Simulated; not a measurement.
# F_N (+1) in a 72-atom cell of GaN (P6_3mc), part 2 of 2

Wanted: the geometry of F_N at charge +1 in GaN (P6_3mc), and the states that it brings. We take a cell of 72 host atoms with 1 N taken out and 1 F put in.

Plane-wave PAW DFT, r2SCAN; relaxation and single points of a defect supercell at fixed charge in a uniform background.

So far: The starting structure; Relaxing the atoms, r2SCAN.

## 2. Relaxing the atoms, r2SCAN (continued)

Level of this step: plane-wave PAW DFT, r2SCAN; relaxation of all atoms of a defect supercell at fixed charge in a uniform background; PAW set soft_1.

Relaxation path:

```tsv
step	energy less that of the first step (eV)	largest force component (eV/Å)
1	0.0000	3.2829
2	-2.0933	1.3580
3	-2.7273	0.3157
4	-2.8288	0.3994
5	-2.8916	0.2116
6	-2.9153	0.1728
7	-2.9430	0.2895
8	-2.9575	0.0836
9	-2.9580	0.0690
10	-2.9604	0.0264
11	-2.9607	0.0033
```

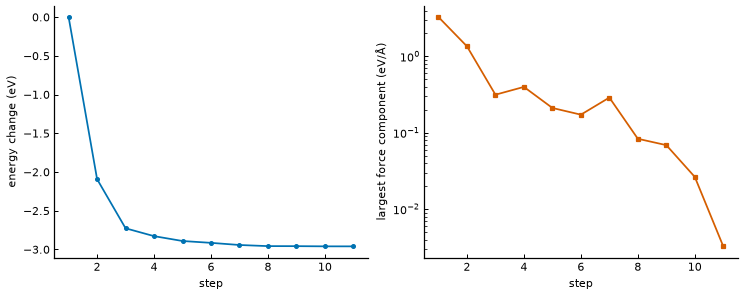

Energy and largest force along the relaxation.

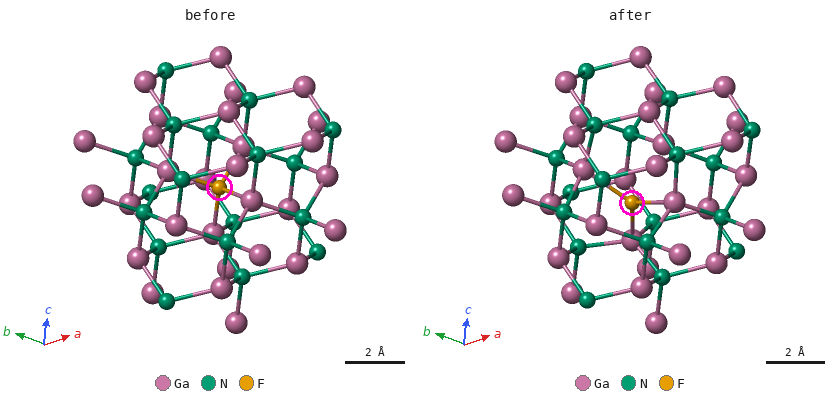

Before and after: the atoms that start within 5 Å of the centre. F35, which moves most, is ringed if it is among them.

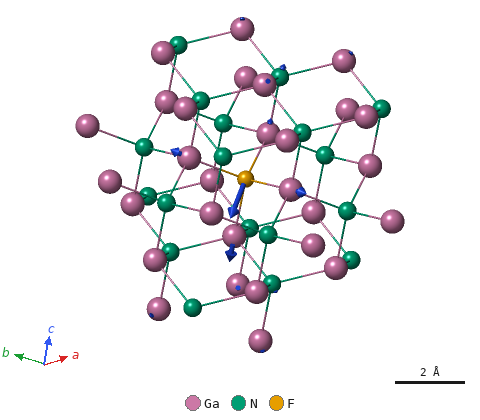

Displacements in the relaxation from the typed sites near the centre, exaggerated, the mean shift taken out; the longest in the cell stands for 0.64 Å.

The atoms that moved most (Å, from the sites as typed, ahead of the random displacement, the mean shift of all atoms taken out):

```tsv
atom	dx	dy	dz	length
F35	-0.478	-0.313	-0.279	0.636
Ga33	-0.008	-0.012	-0.282	0.283
Ga26	-0.006	-0.190	0.065	0.201
Ga34	-0.142	0.091	0.066	0.181
N64	0.049	0.028	0.072	0.091
Ga58	0.035	0.038	0.072	0.089
Ga69	0.020	0.030	0.029	0.046
Ga61	0.037	0.003	0.027	0.046
```

The largest force component ends at 0.0033 eV/Å, within the tolerance of 0.02 eV/Å. The energy fell by 2.96 eV, counted from the randomly displaced start.

Neighbours of F35 at the end:

```tsv
atom	distance (Å)
Ga26	2.032
Ga33	2.035
Ga34	2.072
Ga58	2.650
N3	2.731
N11	2.756
N28	2.850
N36	2.878
```

## 3. Single point

The relaxed structure is kept and the sampling changed to a 2×2×2 shifted mesh. This run also reports how far each state near the gap is spread, and the spin density at the nuclei.

The sampling is now a 2×2×2 shifted mesh.

qp1_M1.point/input.yaml reads:

```yaml
crystal:
  checkpoint: "../qp1_M1.relax.run"
  host: checkpoint
total_charge: 1
basis:
  ecutwfc: 500
  xc_grid: 2
hamiltonian:
  xc: r2scan
  pseudopotentials: { kind: paw, paw: { folder: soft_1 } }
kpoints:
  mp_grid: { grid: [2, 2, 2], shift: [0.5, 0.5, 0.5] }
magnetization:
  spin_polarized: true
  initial_magnetization: 1
  spin_locking: { lock_magnetization: hard }
scf:
  occupations: { method: fermi_dirac, width: 0.01 }
  max_iter: 100
output:
  forces: true
  eigenvalues: true
  charged_corrections:
    epsilon: [5.83, 5.83, 6.02]
    static_epsilon: [10.1, 10.1, 11.19]
    defect_position: [0.555556, 0.444444, 0.437947]
  eigenstates: { localisation: true }
  populations: true
  efg: {}
checkpoint:
  read: "../qp1_M1.relax.run"
  write: "../qp1_M1.point.run"
  compress: false
  write_wavefunctions: false
  write_every: 100000
```

The run is started by

```console
$ dft run input.yaml --threads 4 --pin off --max-ram 15073MiB --backend cpu --events-out ev --progress --plain --runs-dir out
```

Numbers of over 12 decimals in the logs are rounded to 6 here.

The log of the run:

```text
[...]
crystal.checkpoint: the structure is that of <dir>, a `relax` run, at its step 11: its result, under r2scan at a charge of 1 e; 72 atoms read, 0 with a starting moment; crystal.structure_sha256 for this input is
[...]
Crystal: 72 atoms, lattice volume = 818.845 Å³
Basis set: ecut = 500 eV, 20899 PW (Γ), exchange–correlation on 144×144×160 points (8 copies of the dense FFT grid, shifted against one another)
Bands: 397, of which v1, the nominal top of the filled ones, is band 325 counted from 1 (324 counted from 0)
Symmetry: 1 space group operations
[...]
k-points: 4 of 8 (time reversal used)
[...]
Stability of the state it starts from, as read at its close in the collinear treatment: not read, because the mixer in use, unlike msr1, does not test its closes by its own steps (another_mixer); its run was given moments
Starting moments: Σ|m| = 1 μB on 72 of 72 sites; this step starts from the density that it was given
[...]
SCF iter  10: F=-150783.047166 eV  HF=-150783.047166 eV  |F-HF|=2.04e-8  |Δ(HF+E_count)|=   3.42e-8  Δρ=1.54e-6 (↑1.53e-6 ↓1.54e-6)  dr2=4.06e-8  dr2_τ=2.52e-10  dr2_m=2.01e-10  M=1.000 μB ∫|m|=1.113 μB  ethr=1.54e-11  ⟨swp⟩=3.2  Hψ=6660  notcnv=0
SCF 1 converged in 10 iterations: F = -150783.047166 eV  dr2 = 4.06e-8
[...]
this state was not tested for a lower state beside it, because the mixer in use, unlike msr1, does not test its closes by its own steps (another_mixer; see scf.mixing.algorithm and scf.lower_state_search)
SCF converged after 10 iterations
Magnetization: 1.0000 μB (325.0000 up, 324.0000 down)
Absolute magnetization: 1.1084 μB (∫|ρ↑−ρ↓|, with the PAW one-centre terms)
[...]
Per-site moments (μB) at R_I (Å): [(-9.7524385605414e-5, 0.799510), (-7.678082245080899e-5, 0.801020), (0.010177, 0.785031), [... 69 left out ...]
Free energy (F): -150783.047166 eV
[...]
Internal energy: -150783.047166 eV  (E = F + TS)
E sigma→0 (E₀):  -150783.047166 eV
Fermi energy:    11.761548 (↑ 12.115090, ↓ 10.715669) eV
[...]
--- Forces (eV/Å), atoms counted from 1 ---
  atom   1  Ga    -0.00637185     0.00562394    -0.00572253
  atom   2  Ga     0.00493978    -0.00339956     0.01170161
  [... 23 atoms left out ...]
  atom  26  Ga    -0.00871565    -0.02025649     0.00487395
  atom  27  N      0.01735679    -0.02501535     0.00213129
  [... 4 atoms left out ...]
  atom  32  N      0.01556169    -0.00187370     0.01107596
  atom  33  Ga    -0.00996483    -0.00902334    -0.00801329
  atom  34  Ga    -0.03671586    -0.01519643    -0.01194346
  atom  35  F      0.01547365     0.10291252    -0.01810256
  [... 7 atoms left out ...]
  atom  43  N      0.01875618    -0.03520503    -0.00158460
  [... 14 atoms left out ...]
  atom  58  Ga     0.09569335     0.04563508    -0.00128693
  atom  59  N     -0.03508554     0.00130164     0.01841717
  atom  60  N     -0.02174005    -0.01356509    -0.00250411
  [... 12 atoms left out ...]
  max |Σ_I F_I| component: 8.18e-3 eV/Å
--- PAW observables at the nuclei: V_zz in 10²¹ V/m², potentials from the cell's mean, atoms counted from 1 ---
  [... 50 lines on atoms farther from the defect left out ...]
  atom  26  Ga V_zz =   +19.111201   η = 0.0586   by run symmetry: allowed
            electrostatic potential = -4134.613594 V   contact ρ = 191348.695567 e/Å³   contact ρ_s (e/Å³): all electrons +0.436421, valence +0.427196
  atom  27  N  V_zz =    +0.698751   η = 0.8933   by run symmetry: allowed
[...]
atom  32  N  V_zz =    +0.933607   η = 0.5395   by run symmetry: allowed
[...]
atom  33  Ga V_zz =   +20.842691   η = 0.0351   by run symmetry: allowed
[...]
atom  34  Ga V_zz =   +19.100585   η = 0.0383   by run symmetry: allowed
[...]
atom  35  F  V_zz =   -10.015480   η = 0.1366   by run symmetry: allowed
[...]
atom  43  N  V_zz =    +0.757218   η = 0.8416   by run symmetry: allowed
[...]
atom  58  Ga V_zz =    +7.264812   η = 0.1134   by run symmetry: allowed
[...]
atom  59  N  V_zz =    -0.353006   η = 0.8308   by run symmetry: allowed
[...]
atom  60  N  V_zz =    +0.969474   η = 0.6259   by run symmetry: allowed
[...]
F Makov-Payne    = n/a  (the rows are of the electrons' constant alone; dft place-levels tells what screens the charge)
[...]
--- Band table (eV; the first three rows and the last of 8) ---
[...]
[... further k-points left out ...]
--- Löwdin populations: 72 sites ---
  site symbol       q [e]    m [muB]
     0     Ga     12.1327    -0.0003
     1     Ga     12.1343    -0.0003
  [... 23 atoms left out ...]
    25     Ga     12.0930     0.0438
    26      N      5.8086     0.0129
  [... 4 atoms left out ...]
    31      N      5.8078     0.0163
    32     Ga     12.0732     0.0199
    33     Ga     12.1050     0.0588
    34      F      7.4075     0.0499
  [... 7 atoms left out ...]
    42      N      5.8073     0.0165
  [... 14 atoms left out ...]
    57     Ga     12.3760     0.4413
    58      N      5.8005     0.0496
    59      N      5.8083     0.0103
  [... 12 atoms left out ...]
  spilling = 0.001717 (of n_electrons = 649.000000)
```

Wall time 7 min (4 threads of Arm Neoverse V1, shared host); peak memory 8 GiB.

Under r2SCAN at a 2×2×2 shifted mesh the largest force component on this structure is 0.10 eV/Å, so it isn't at rest in these settings.

States next to the filling edge at the first k-point, on the run's own zero (eigenstates.tsv). The participation number counts the atoms that a state is spread over, of 72; bands count from 0.

```tsv
spin	band	energy (eV)	occupation	participation	largest share on	share
down	318	8.748	1.00	39.1	N39	0.05
down	319	8.824	1.00	40.4	N63	0.05
down	320	8.839	1.00	42.5	N47	0.05
down	321	8.885	1.00	38.4	N44	0.04
down	322	9.096	1.00	43.3	N71	0.03
down	323	9.142	1.00	42.6	N23	0.04
down	324	12.441	0.00	11.7	Ga58	0.23
down	325	13.426	0.00	59.8	Ga58	0.05
down	326	13.954	0.00	51.0	Ga34	0.06
down	327	14.010	0.00	54.5	Ga26	0.04
down	328	14.316	0.00	54.6	Ga33	0.06
up	319	8.813	1.00	40.6	N63	0.05
up	320	8.821	1.00	42.3	N47	0.05
up	321	8.875	1.00	38.1	N44	0.04
up	322	9.081	1.00	43.1	N51	0.04
up	323	9.130	1.00	42.1	N23	0.04
up	324	11.405	1.00	7.1	Ga58	0.32
up	325	13.317	0.00	62.6	Ga26	0.04
up	326	13.854	0.00	35.3	Ga34	0.10
up	327	13.927	0.00	44.7	Ga26	0.07
up	328	14.227	0.00	41.3	Ga33	0.09
up	329	14.373	0.00	61.1	Ga26	0.04
```

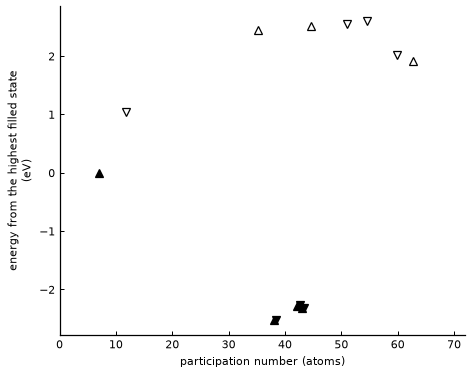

States next to the filling edge at the first k-point: energy against spread. Filled marks are occupied, open marks empty; triangles up and down are the spins.

Under r2SCAN at the first k-point of a 2×2×2 shifted mesh, the highest filled state is spin up, spread over 7 of 72 atoms, and the lowest empty one, 1.04 eV above it, is spin down, spread over 12 of 72 atoms.

Löwdin populations of the atoms near the centre, and their excess over far atoms of the same element, which can also hold differences between inequivalent host sites (the log counts sites from 0):

```tsv
atom	distance from the centre (Å)	electrons	excess
F35	0.64	7.408	-
Ga58	2.01	12.376	0.236
Ga34	2.13	12.105	-0.035
Ga26	2.15	12.093	-0.047
Ga33	2.23	12.073	-0.067
N60	3.17	5.808	-0.005
N27	3.18	5.809	-0.005
N59	3.18	5.800	-0.013
```

The largest moments in the atoms' spheres: Ga58 0.07, N64 0.07, F35 0.06, N67 0.05, N59 0.05, N40 0.02 μB.

Isotropic hyperfine couplings from the contact spin densities (Fermi contact term with core polarisation, no dipolar part), the largest:

```tsv
atom	isotope	distance from the centre (Å)	contact spin density (e/Å³)	A (MHz)
Ga58	69Ga	2.01	12.6	2015.8
F35	19F	0.64	2.31	1441.0
Ga34	69Ga	2.13	0.702	112.0
Ga10	69Ga	4.89	0.513	81.8
Ga18	69Ga	4.88	0.470	74.9
Ga26	69Ga	2.15	0.436	69.6
Ga42	69Ga	4.90	0.282	45.0
N64	14N	3.26	0.688	32.9
N67	14N	3.19	0.539	25.8
N59	14N	3.18	0.507	24.3
```

From the caveats of place-levels on the r2SCAN run of this state at a 2×2×2 shifted mesh, each cut to its opening words:

- charge +1 (1 μB): it parts from the run at its places by a charge that spreads by about 1.5 Å along one vector (1.4 Å or more is wide), by its potential at epsilon [5.83, 5.83, [...]
- charge +1 (1 μB): its displacements don't fall off away from the defect: farther atoms stand 0.011 Å off the host's places
- charge +1 (1 μB): flagged: stability check not made

## 4. Results

- charge: +1
- total moment: 1.00 μB, locked in the input
- energy gained in the first finished relaxation of this state as set up: 2.96 eV, from the randomly displaced start
- largest displacement from the ideal sites: 0.64 Å
- neighbours of F35: Ga 2.03, Ga 2.03, Ga 2.07, Ga 2.65, N 2.73, N 2.76 Å
- move of F35 off its site: 0.64 Å
- highest filled state at the first k-point: spin up, spread over 7 of 72 atoms
- lowest empty state at the first k-point: 1.04 eV above it, spin down, spread over 12 of 72 atoms
- largest contact hyperfine coupling: 2016 MHz (69Ga, Ga58)

What this shows: At charge +1 the cell relaxes by 2.96 eV from its start (a figure that depends in part on that start) in its first finished relaxation; after the last one (r2SCAN) atoms stand up to 0.64 Å from the ideal sites; at the first k-point the highest filled state is spread over 7 of 72 atoms and the lowest empty one lies 1.04 eV above it. place-levels (r2SCAN) holds charge +1 at 1 μB, and puts (+2/+1) at 2.28 eV (no change of the lowest state) and (+1/0) at 1.92 eV (no change of the lowest state) above the valence top, with a gap of 2.35 eV. The energy fell by 2.961 eV from the randomly displaced start; against the sites as typed, F35 ends farthest off, by 0.64 Å, once the mean shift is taken out. F35 ends 0.64 Å from where it was put, so the defect's name tells the start alone. Against a neutral run at the same places, place-levels reads the difference in charge as wide (1.52 Å where it is widest against the cell, wide from 1.43 Å); the carrier so read can be that of either run. What this leaves open: r2SCAN makes the gap too small and tends to spread out bound carriers; force components of up to 0.10 eV/Å remain in a run at the final settings.

[Logs are printed without paths, hosts, clocks, repeated set-up lines and the standing remarks that a program may print on its own settings, such as how far it seeks lower states.]

[Hosts, paths, dates, database ids (printed as entryN), source tags and the programs' standing remarks are cut or masked in the printed files.]

[A defect's name tells the site on which it was built; relaxed atoms can leave that site.]

[For some hosts the program warned that the k-mesh of the response run may be too coarse for force constants and the static dielectric constant; such warnings are not shown here.]
